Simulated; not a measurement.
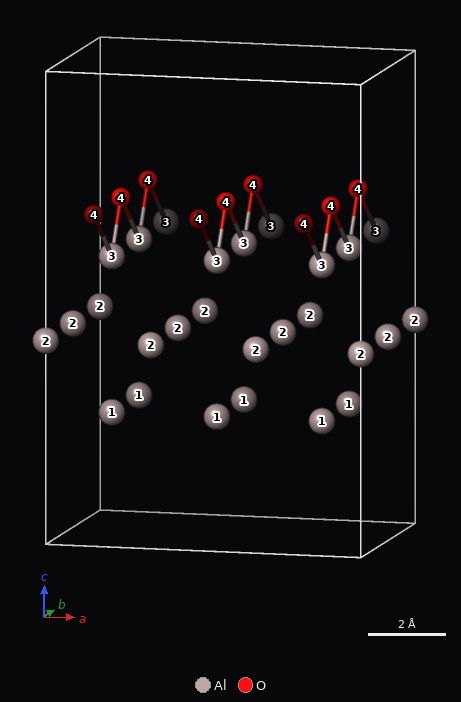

Figure 1. The starting structure (ball-and-stick view of the 3 × 2 repeat of the cell, with the vacuum cut short, seen slightly off an axis; neighbours outside the cell are drawn fainter; atoms are numbered from 1 in the order of the input). An atom can appear more than once, as a periodic image.

**Geometry relaxation of Al3O (part 1 of 2)**

The run: geometry relaxation of Al3O (slab, 4 atoms in the cell). Method and program: DFT PBEsol, scalar-relativistic, plane waves, PAW, no spin polarisation.

The structure derives from an entry of the Crystallography Open Database. The input holds or restrains some coordinates. Forces given for the steps count only the free coordinates. Figures and captions count atoms from 1; the log counts them from 0 in places.

Input
```yaml
crystal:
  lattice:
    - [2.8394270062, 0.0, 0.0]
    - [0.0, 2.8394270062, 0.0]
    - [0.0, 0.0, 19.6413451717]
  atoms:
    - { symbol: Al, position: [0.5, 0.5, 0.2036520394] }
    - { symbol: Al, position: [0.0, 0.0, 0.3090064802] }
    - { symbol: Al, position: [0.5, 0.5, 0.4145003868] }
    - { symbol: O, position: [0.5, 0.8333333333, 0.4860181] }
basis:
  ecutwfc: 420
kpoints:
  mp_grid: { grid: [9, 9, 1] }
hamiltonian:
  xc: pbesol
scf:
  occupations: { method: gaussian, width: 0.1 }
output:
  forces: true
  eigenvalues: true
relax:
  adjacent_minimum: "off"
  f_tol: 0.025
  max_steps: 16
  constraints: [{ sites: [0, 1, 2] }, { sites: [3], fix: xy }]
efield:
  axis: 3
  dipole_correction: true
  ramp_width: 0.04
```

Run as:
```bash
dft run input.yaml --threads 1 --pin off --max-ram 3072MiB --backend cpu --events-out ev --progress --plain --runs-dir out
```

Output
```
Engine: dft, x86_64-unknown-linux-gnu
Pseudopotentials: kind: paw
Pseudopotential: Al, paw, valence charge 3, recommended cutoff 420 eV (normal), Al.paw
Pseudopotential: O, paw, valence charge 6, recommended cutoff 420 eV (normal), O.paw
Functional definition: PBEsol
  exchange = pbesol_x
  correlation = pbesol_c
Crystal: 4 atoms, lattice volume = 158.355 Å³
Basis set: ecut = 420 eV, 3109 PW (Γ), exchange–correlation on 40×40×270 points (8 copies of the dense FFT grid, shifted against one another)
Bands: 12, of which v1, the nominal top of the filled ones, is band 8 counted from 1 (7 counted from 0)
Symmetry: 2 space group operations
Space group: Pm (ITA 6), of the structure as read, at distance tolerance 5.4e-5 Å
k-points: 25 of 81 (time reversal used)
Non-local potential: Al, projectors of the file, l = 0: 2, l = 1: 2, l = 2: 1
Non-local potential: O, projectors of the file, l = 0: 2, l = 1: 2, l = 2: 1
PAW form: soft (Blöchl's): semilocal exchange-correlation on the pseudo side does not see the compensation charge
PAW frozen core: Al, regenerated for the run's functional, and the local potential with it (the file was generated under x = pbe(κ = 0.804, μ = 0.2195149727645171), c = pbe(β = 0.06672455060314922))
PAW frozen core: O, regenerated for the run's functional, and the local potential with it (the file was generated under x = pbe(κ = 0.804, μ = 0.2195149727645171), c = pbe(β = 0.06672455060314922))
PAW one-centre angular grid: Al, 110 points (default); XC on 64 Gauss nodes
PAW one-centre angular grid: O, 110 points (default); XC on 64 Gauss nodes
Initial density: superposition of atomic densities (neutral atoms: chi_scale 0, normalization atom), corrected by the library's trained network
Initial wavefunctions: pseudopotential atomic-orbital guess
Functional: x = pbesol(κ = 0.804, μ = 0.12345679012345678), c = pbesol(β = 0.046)
SCF iter   1: F=—  HF=-2132.440036 eV  |F-HF|=—  |Δ(HF+E_count)|=         —  Δρ=1.17e-2  dr2=5.69e-1  ethr=1.77e-3  p=-0.227 e·Å  D=-2.60e-1 V/Å  ΔV_dip=5.10 eV  dr2_dipole=2.03e-1  V_vac-E_F(+/−)=9.07/3.97 eV  ⟨swp⟩=9.2  Hψ=2821  notcnv=0
efield: sawtooth ramp at fractional position 0.8248 (placed from the atoms, in the widest stretch of the axis that holds none; the zero of the levels goes with the place), width 0.0400; the density the first Hamiltonian is built on has a dipole p = -0.227 e·Å; the dipole correction subtracts the counter field D = -2.60e-1 V/Å, which shifts the + side's vacuum level by +5.10 eV against the − side's; the planar-averaged density in the ramp window peaks in size at 8.7e-5 e/Å³
preconditioner: auto → LDOS  [metal: Δε(μ)=0.064 eV  Ē_g=6.121 eV  σ=0.100 eV  W_gap=0.32  n_scr=10 (ndim 8)  ℏωp=10.6 eV  f_vac=0.526  D(μ)=2.05/eV (n_scr^D=8)  β→1.0]
SCF iter   2: F=—  HF=-2132.404539 eV  |F-HF|=—  |Δ(HF+E_count)|=   3.55e-2  Δρ=4.39e-3  dr2=4.78e-2  ethr=1.77e-3  p=-0.216 e·Å  D=-2.47e-1 V/Å  ΔV_dip=4.85 eV  dr2_dipole=1.40e-2  V_vac-E_F(+/−)=9.27/4.43 eV  ⟨swp⟩=2.4  Hψ=616  notcnv=0  defer=6
SCF iter   3: F=—  HF=-2132.415984 eV  |F-HF|=—  |Δ(HF+E_count)|=   1.14e-2  Δρ=1.64e-3  dr2=1.13e-2  ethr=3.19e-4  p=-0.219 e·Å  D=-2.51e-1 V/Å  ΔV_dip=4.93 eV  dr2_dipole=3.21e-3  V_vac-E_F(+/−)=9.29/4.36 eV  ⟨swp⟩=2.3  Hψ=408  notcnv=0  defer=6
SCF iter   4: F=—  HF=-2132.416271 eV  |F-HF|=—  |Δ(HF+E_count)|=   2.88e-4  Δρ=4.45e-4  dr2=6.59e-4  ethr=7.56e-5  p=-0.220 e·Å  D=-2.51e-1 V/Å  ΔV_dip=4.94 eV  dr2_dipole=2.29e-4  V_vac-E_F(+/−)=9.30/4.36 eV  ⟨swp⟩=1.3  Hψ=320  notcnv=0  defer=6
iter 5 did not close the SCF: its close was put off for the readings that it lacked (scf_convergence_deferred on its scf_iter line)
SCF iter   5: F=-2132.416285 eV  HF=-2132.416277 eV  |F-HF|=7.58e-6  |Δ(HF+E_count)|=   6.12e-6  Δρ=5.15e-5  dr2=3.60e-6  ethr=4.40e-6  p=-0.220 e·Å  D=-2.51e-1 V/Å  ΔV_dip=4.93 eV  dr2_dipole=6.04e-7  V_vac-E_F(+/−)=9.31/4.38 eV  ⟨swp⟩=2.3  Hψ=466  notcnv=0  defer=6
SCF iter   6: F=-2132.416289 eV  HF=-2132.416290 eV  |F-HF|=5.22e-7  |Δ(HF+E_count)|=   1.27e-5  Δρ=2.65e-5  dr2=1.13e-6  ethr=2.40e-8  p=-0.220 e·Å  D=-2.51e-1 V/Å  ΔV_dip=4.93 eV  dr2_dipole=9.40e-8  V_vac-E_F(+/−)=9.31/4.38 eV  ⟨swp⟩=7.3  Hψ=1989  notcnv=0
SCF 1 converged in 6 iterations: F = -2132.416289 eV  dr2 = 1.13e-6
  greatest PAW one-centre occupation: 0.881 electrons in one spin orbital (limit 2), on the O atom at site 3 (counted from 0), in its partial waves of l = 0
relax step   1: F+E_penalty+E_count = -2132.41628945 eV  Δ(F+E_penalty+E_count) = +0.000e0 eV  max|allowed force component| = 2.183e0 eV/Å  Δτ_max = 0.0000 Å  (6 SCF iters, dr2 threshold 1.56e-5 eV, accepted)
Initial density: handed on by an earlier stage of this run
Initial wavefunctions: those handed on with the density
iter 1 solved again at ethr=2.63e-3 eV; its pass at ethr=3.10e-3 eV (dr2=3.95e-1 eV) is discarded
SCF iter   1: F=—  HF=-2132.521363 eV  |F-HF|=—  |Δ(HF+E_count)|=         —  Δρ=9.75e-3  dr2=3.99e-1  ethr=2.63e-3  p=-0.220 e·Å  D=-2.51e-1 V/Å  ΔV_dip=4.93 eV  dr2_dipole=1.25e-1  V_vac-E_F(+/−)=9.43/4.50 eV  ⟨swp⟩=1.0  Hψ=1481  notcnv=0  defer=7
efield: sawtooth ramp at fractional position 0.8248 (handed on by an earlier solve), width 0.0400; the density the first Hamiltonian is built on has a dipole p = -0.220 e·Å; the dipole correction subtracts the counter field D = -2.51e-1 V/Å, which shifts the + side's vacuum level by +4.93 eV against the − side's; the planar-averaged density in the ramp window peaks in size at 1.9e-6 e/Å³
preconditioner: auto → LDOS  [insulator: Δε(μ)=0.111 eV  Ē_g=6.272 eV  σ=0.100 eV  W_gap=0.56  n_scr=10 (ndim 8)  ℏωp=10.6 eV  f_vac=0.526  D(μ)=1.32/eV (n_scr^D=6)  ε∞_Penn≈3.9  β→1.0]
SCF iter   2: F=—  HF=-2132.499791 eV  |F-HF|=—  |Δ(HF+E_count)|=   2.16e-2  Δρ=5.43e-3  dr2=1.28e-1  ethr=2.63e-3  p=-0.220 e·Å  D=-2.51e-1 V/Å  ΔV_dip=4.93 eV  dr2_dipole=3.63e-2  V_vac-E_F(+/−)=9.28/4.34 eV  ⟨swp⟩=1.8  Hψ=339  notcnv=0  defer=7
SCF iter   3: F=—  HF=-2132.502085 eV  |F-HF|=—  |Δ(HF+E_count)|=   2.29e-3  Δρ=1.20e-3  dr2=6.95e-3  ethr=8.52e-4  p=-0.220 e·Å  D=-2.51e-1 V/Å  ΔV_dip=4.93 eV  dr2_dipole=1.94e-3  V_vac-E_F(+/−)=9.34/4.40 eV  ⟨swp⟩=2.3  Hψ=572  notcnv=0  defer=7
SCF iter   4: F=—  HF=-2132.501440 eV  |F-HF|=—  |Δ(HF+E_count)|=   6.45e-4  Δρ=1.72e-4  dr2=1.00e-4  ethr=4.63e-5  p=-0.218 e·Å  D=-2.50e-1 V/Å  ΔV_dip=4.90 eV  dr2_dipole=3.59e-5  V_vac-E_F(+/−)=9.30/4.40 eV  ⟨swp⟩=2.0  Hψ=421  notcnv=0  defer=7
SCF iter   5: F=-2132.501478 eV  HF=-2132.501471 eV  |F-HF|=6.96e-6  |Δ(HF+E_count)|=   3.14e-5  Δρ=3.80e-5  dr2=2.09e-6  ethr=6.67e-7  p=-0.219 e·Å  D=-2.50e-1 V/Å  ΔV_dip=4.91 eV  dr2_dipole=9.01e-7  V_vac-E_F(+/−)=9.30/4.39 eV  ⟨swp⟩=7.8  Hψ=2049  notcnv=0
SCF 2 converged in 5 iterations: F = -2132.501478 eV  dr2 = 2.09e-6
relax step   2: F+E_penalty+E_count = -2132.50147819 eV  Δ(F+E_penalty+E_count) = -8.519e-2 eV  max|allowed force component| = 1.370e0 eV/Å  Δτ_max = 0.0476 Å  (5 SCF iters, dr2 threshold 1.00e-4 eV, accepted)
SCF iter   1: F=—  HF=-2132.592308 eV  |F-HF|=—  |Δ(HF+E_count)|=         —  Δρ=1.41e-2  dr2=7.71e-1  ethr=3.10e-3  p=-0.219 e·Å  D=-2.50e-1 V/Å  ΔV_dip=4.91 eV  dr2_dipole=2.38e-1  V_vac-E_F(+/−)=9.49/4.58 eV  ⟨swp⟩=2.9  Hψ=1092  notcnv=0  defer=7
efield: sawtooth ramp at fractional position 0.8248 (handed on by an earlier solve), width 0.0400; the density the first Hamiltonian is built on has a dipole p = -0.219 e·Å; the dipole correction subtracts the counter field D = -2.50e-1 V/Å, which shifts the + side's vacuum level by +4.91 eV against the − side's; the planar-averaged density in the ramp window peaks in size at 2.3e-6 e/Å³
preconditioner: auto → LDOS  [insulator: Δε(μ)=0.179 eV  Ē_g=6.405 eV  σ=0.100 eV  W_gap=0.57  n_scr=10 (ndim 8)  ℏωp=10.6 eV  f_vac=0.530  D(μ)=1.46/eV (n_scr^D=8)  ε∞_Penn≈3.8  β→1.0]
SCF iter   2: F=—  HF=-2132.544983 eV  |F-HF|=—  |Δ(HF+E_count)|=   4.73e-2  Δρ=6.11e-3  dr2=7.40e-2  ethr=3.10e-3  p=-0.211 e·Å  D=-2.41e-1 V/Å  ΔV_dip=4.74 eV  dr2_dipole=7.96e-3  V_vac-E_F(+/−)=9.17/4.44 eV  ⟨swp⟩=2.9  Hψ=660  notcnv=0  defer=10
SCF iter   3: F=—  HF=-2132.544861 eV  |F-HF|=—  |Δ(HF+E_count)|=   1.21e-4  Δρ=6.98e-4  dr2=2.09e-3  ethr=4.93e-4  p=-0.218 e·Å  D=-2.49e-1 V/Å  ΔV_dip=4.89 eV  dr2_dipole=5.03e-4  V_vac-E_F(+/−)=9.29/4.40 eV  ⟨swp⟩=2.6  Hψ=472  notcnv=0  defer=10
SCF iter   4: F=—  HF=-2132.544882 eV  |F-HF|=—  |Δ(HF+E_count)|=   2.03e-5  Δρ=1.50e-4  dr2=8.24e-5  ethr=6.67e-7  p=-0.217 e·Å  D=-2.48e-1 V/Å  ΔV_dip=4.87 eV  dr2_dipole=2.22e-5  V_vac-E_F(+/−)=9.28/4.41 eV  ⟨swp⟩=10.6  Hψ=2335  notcnv=0
SCF iter   5: F=-2132.544898 eV  HF=-2132.544897 eV  |F-HF|=8.35e-7  |Δ(HF+E_count)|=   1.58e-5  Δρ=3.36e-5  dr2=2.71e-6  ethr=5.49e-7  p=-0.217 e·Å  D=-2.48e-1 V/Å  ΔV_dip=4.87 eV  dr2_dipole=3.95e-8  V_vac-E_F(+/−)=9.28/4.41 eV  ⟨swp⟩=8.0  Hψ=1551  notcnv=0
SCF 3 converged in 5 iterations: F = -2132.544898 eV  dr2 = 2.71e-6
relax step   3: F+E_penalty+E_count = -2132.54489818 eV  Δ(F+E_penalty+E_count) = -4.342e-2 eV  max|allowed force component| = 3.032e-1 eV/Å  Δτ_max = 0.0754 Å  (5 SCF iters, dr2 threshold 1.00e-4 eV, accepted)
```

The PBEsol relaxation behind this (4 atoms in its input) took 16 s of wall time on one thread of Intel Xeon Platinum 8488C (Sapphire Rapids), with a peak memory of 0.42 GiB. The host was shared, so the time is rough. The program was a development build.
